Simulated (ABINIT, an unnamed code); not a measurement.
NaAsF6 (R-3), treated twice.

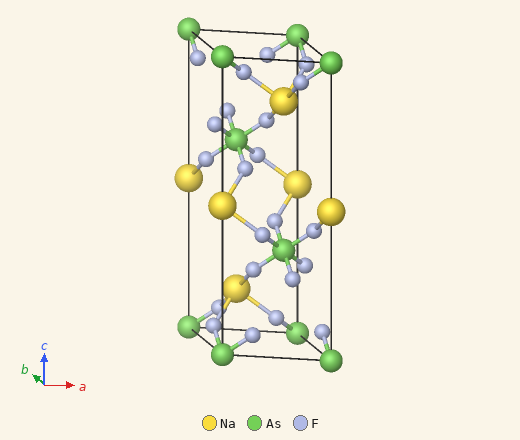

The structure (sodium yellow, arsenic green, fluorine light blue). Some periodic images of atoms are drawn too.

```xyz
8
Lattice="2.5483 1.4713 4.7073 -2.5483 1.4713 4.7073 0.0000 -2.9425 4.7073" Properties=species:S:1:pos:R:3 pbc="T T T"
Na    0.0000    0.0000    7.0609
As    0.0000    0.0000    0.0000
F     0.6933   -1.7005    5.7157
F     1.1261    1.4507    5.7157
F    -1.8193    0.2499    5.7157
F    -0.6933    1.7005    8.4062
F    -1.1261   -1.4507    8.4062
F     1.8193   -0.2499    8.4062
```

The cell and positions are those that the Materials Project relaxed with its own functionals (PBE, PBE+U or r2SCAN), kept fixed.

The first (ABINIT, G0W0 on PBEsol, norm-conserving files, 2×2×2 mesh, 107 bands, screening to 114.3 eV, Godby-Needs plasmon pole) moved the gap on the mesh from 5.62 eV to 10.65 eV.

Q: What gap does the second give (ABINIT, G0W0 on PBEsol, norm-conserving files, 2×2×2 mesh, 209 bands, screening to 176.9 eV, Godby-Needs plasmon pole)?

10.46 eV, that is −0.18 eV from the first. More bands and a higher cutoff deepen the correlation part, unequally for the two edges.

In the G0W0 run levels were corrected at 2 k points alone, so a gap called «on the mesh» is the least over those, and an edge elsewhere would be missed.

The 2×2×2 mesh is coarse for this cell, which bears on the long-range parts of exchange and screening.

Wall times in the study that this comes from, which may hold more runs than are used here (ABINIT, PBEsol, NaAsF6, 8 atoms, cutoff 44 Ha), all on 4 MPI ranks of Arm Neoverse V1, shared host:

| run | k-mesh | bands | screening cutoff | frequencies | wall time |
| --- | --- | --- | --- | --- | --- |
| SCF | 6×6×6 | – | – | – | 4.2 min |
| states at fixed density | 2×2×2 | 229 | – | – | 95 s |
| screening | 2×2×2 | 107 | 4.2 Ha | plasmon pole | 46 s |
| G0W0 self-energy | 2×2×2 | 107 | 4.2 Ha | plasmon pole | 12 s |
| screening | 2×2×2 | 209 | 6.5 Ha | plasmon pole | 2.1 min |
| G0W0 self-energy | 2×2×2 | 209 | 6.5 Ha | plasmon pole | 44 s |

Each time is that of one step. Some steps read the files of earlier runs, which need not all be listed here.

[Paths, hosts, dates, memory and timing lines, banners, echoed tables and standing remarks are left out of the program output.]

[Logs are printed without paths, hosts, clocks, repeated set-up lines and the standing remarks that a program may print on its own settings, such as how far it seeks lower states.]

[Runs of the session that timed out or met a known fault of the program may be left out.]

[Hosts, paths, dates, database ids (printed as entryN), source tags and the programs' standing remarks are cut or masked in the printed files.]

[G0W0 gaps are taken among the corrected bands and points alone; a level outside them can change the order at an edge.]

[Where the unnamed code stands beside ABINIT at settings called matched, ABINIT's density can come from a denser mesh and the files from another edition; pairs whose starting gaps differed by over 0.03 eV were left out, so agreement reads better than it is.]
